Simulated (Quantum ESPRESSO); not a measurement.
## Zr (Zirconium): heat capacity C_V against temperature, fitted and tested on a withheld row

System: Zr (Zirconium), 2 Zr in the cell, space group P6_3/mmc. Cell as run: a = 3.147, b = 3.147, c = 5.082 Å, angles 90.0, 90.0, 120.0°, 2 atoms. From the study “Zr (Zirconium): from the cell to the phonon bands”.

Method: DFT LDA, scalar-relativistic, plane waves, PseudoDojo norm-conserving pseudopotentials (Quantum ESPRESSO 7.5). Settings shared by all rows: cutoff 70 Ry, 15×15×8 k-mesh, Marzari-Vanderbilt occupations, smearing width 0.02 Ry, 3×3×2 q-mesh, acoustic sum rule “crystal”, DOS mesh 17×17×9. These are harmonic frequencies at zero temperature: anharmonic shifts and linewidths and thermal expansion are left out.

Harmonic thermodynamic functions per atom, summed over the density of states scaled to three modes an atom; melting is ignored.

Results; the value marked ? is withheld:

| temperature (K) | heat capacity C_V (J/mol-atom/K) |
| --- | --- |
| 0 | 0.00 |
| 50 | 10.01 |
| 100 | 18.77 |
| 200 | 23.12 |
| 300 | 24.10 |
| 400 | 24.46 |
| 500 | ? |
| 600 | 24.73 |
| 700 | 24.78 |
| 800 | 24.82 |
| 900 | 24.85 |
| 1000 | 24.87 |

**Question.** Fit the rows given and predict the heat capacity C_V at temperature = 500 K.

**Law.** At high temperature the harmonic heat capacity approaches 3R as C_V = 3R (1 − Θ²/20T² + b/T⁴), a parabola in 1/T², with Θ the second-moment Debye temperature. Only rows above 0.85 × 3R are used. In symbols, C_V = c0 + c1 w + c2 w², w = 10⁴/T², with heat capacity C_V in J/mol-atom/K.

**Fit.** Least squares on 8 rows gives c0 = 24.9448, c1 = -7.8739 and c2 = 2.3014.

| temperature (K) | w | computed | fit | computed − fit |
| --- | --- | --- | --- | --- |
| 200 | 0.25 | 23.12 | 23.120 | 0.000 |
| 300 | 0.11111 | 24.10 | 24.098 | 0.002 |
| 400 | 0.0625 | 24.46 | 24.462 | -0.002 |
| 600 | 0.027778 | 24.73 | 24.728 | 0.002 |
| 700 | 0.020408 | 24.78 | 24.785 | -0.005 |
| 800 | 0.015625 | 24.82 | 24.822 | -0.002 |
| 900 | 0.012346 | 24.85 | 24.848 | 0.002 |
| 1000 | 0.01 | 24.87 | 24.866 | 0.004 |

The intercept, 24.94, stands against 3R = 24.94 J/(mol K). From the linear term, Θ = √(−20 × 10⁴ c1 / c0) = 251 K.

**Prediction.** At temperature = 500 K, w = 0.04, so the law predicts 24.634 J/mol-atom/K. The computed value is 24.64 J/mol-atom/K, within one unit of its last digit of the prediction. The row lies between fitted rows, so this is an interpolation. The miss is of the size of the rounding of the printed values.

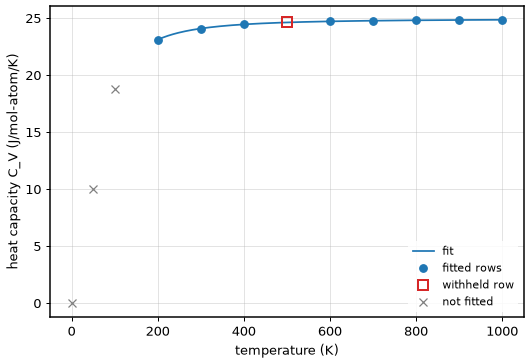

The rows, the fitted law and the withheld row.

Measured cost of this study's runs, whether or not they are used above (LDA, Zr, 2 atoms, k-mesh 15×15×8, cutoff 70 Ry, q-mesh 3×3×2), on shared hosts:

| program | run | hardware | wall time |
| --- | --- | --- | --- |
| Quantum ESPRESSO's ph.x | phonons by linear response | 4 MPI ranks of Arm Neoverse V1 | 1.8 h |
| Quantum ESPRESSO's matdyn.x | phonon density of states, Eliashberg function | 1 thread of Arm Neoverse V1 | 28 s |

Each time is that of one step. Some steps read the files of earlier runs, which need not all be listed here.

[Hosts, paths, dates, database ids (printed as entryN), source tags and the programs' standing remarks are cut or masked in the printed files.]
